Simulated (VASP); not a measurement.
# Electron bands of Co by spin

Cobalt (Co), hexagonal, space group P6₃/mmc (No. 194), a = 2.439 Å and c = 3.958 Å. Calculated in VASP with the r²SCAN functional (18 × 18 × 10 k-points). The cell of 2 atoms carries a moment of 3.44 μB. Zero is the Fermi level, the same for both spins.

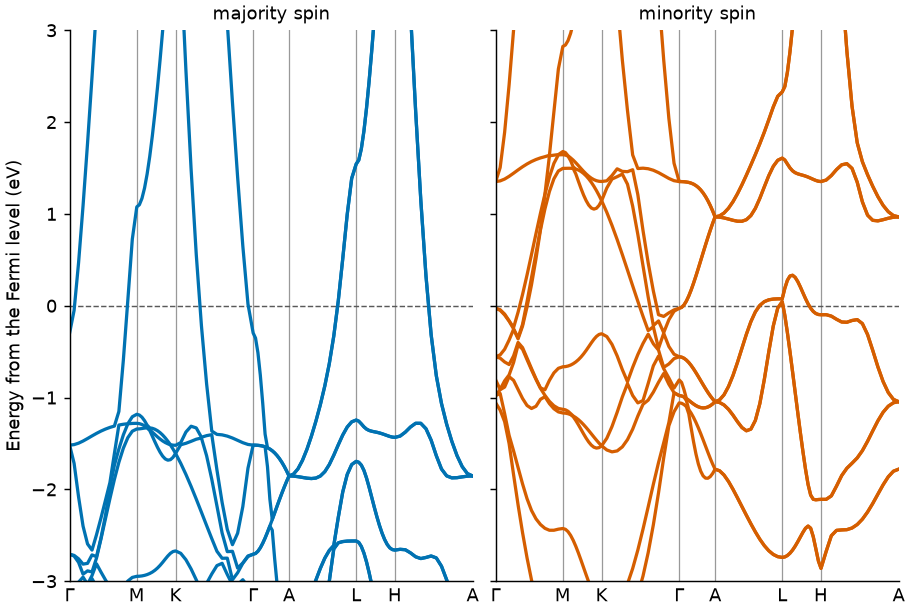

Two majority bands cross the Fermi level. Six minority bands cross the Fermi level. The bands are those of this one magnetic state; whether another order of the moments lies lower isn't tested here.

Cost of the run (VASP, SCF and bands, r2SCAN, spin-polarised, Co, 2 atoms, k-mesh 18×18×10, cutoff 400 eV): 2.1 min of wall time on 2 MPI ranks of Intel Xeon 6975P-C (Granite Rapids), shared host.
